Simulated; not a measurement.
# How the atoms sit in Ta₂Si

Ta₂Si, tetragonal, space group I4/mcm (No. 140); a = 6.136 Å and c = 5.041 Å. The picture shows the structure after relaxing cell and atoms with PBEsol.

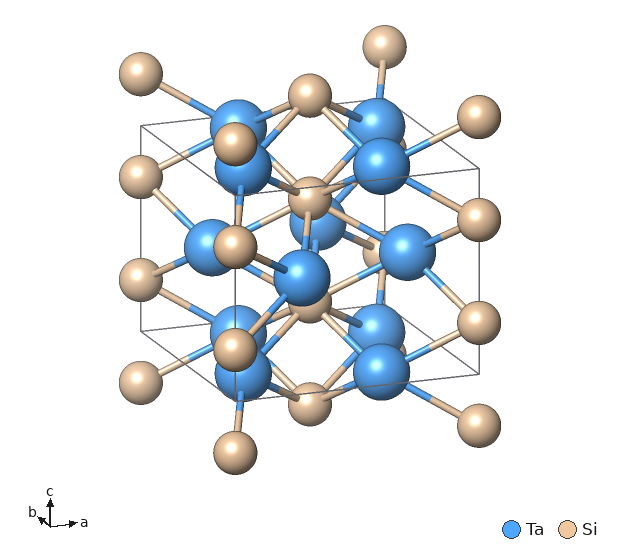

Thin lines mark the conventional cell. Atoms beyond the cell are drawn where they complete the neighbours of those inside.

Around each Ta lie four Si, 2.62 Å away. Each Si is bound to eight Ta. The bonds link all atoms into one three-dimensional net.

The conventional cell holds 4 formula units in 189.8 Å³, which makes a density of 13.65 g/cm³. Whether Ta₂Si takes this structure at room conditions isn't tested here.

Run time: 19 s on 3 threads of Intel Xeon at 2.30GHz, shared host (cell relaxation, PBEsol, Ta2Si, 6 atoms, k-mesh 8×8×8, cutoff 420 eV).
